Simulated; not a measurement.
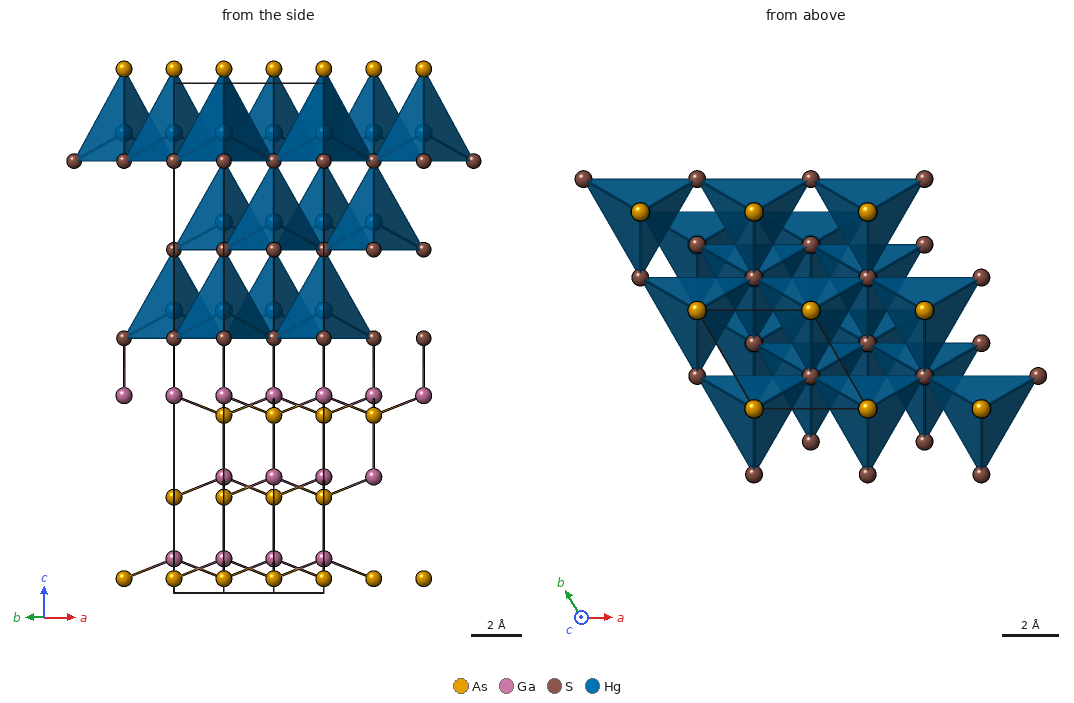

A polyhedral picture of a periodic stack of two materials, seen from the side and from above; the box is the simulation cell in a reduced setting, and 2×2 cells are drawn in the plane (a layer on the cell's face shows at both ends).

What is joined to what, and on which faces?

GaAs (1 1 1) (F-43m, 6 atoms) and HgS (1 1 1) (F-43m, 6 atoms).

Give the in-plane cell and the period of the stack.

The in-plane vectors are 4.06 and 4.06 Å long, those of GaAs, to which HgS is strained; the stack repeats after 20.7 Å.

The atoms and the stacking vector were relaxed with DFT PBE, scalar-relativistic, plane waves, PAW, the in-plane cell held. The two parents, named as they started, are listed structures, not always the stable forms, and thin layers can change their stacking on relaxation.

Cost: the PBE cell relaxation behind this (12 atoms in its input) needed 16 min (wall time) on one thread of Arm Neoverse V2, with a peak memory of 1.3 GiB. The host was shared, and the program was a development build.
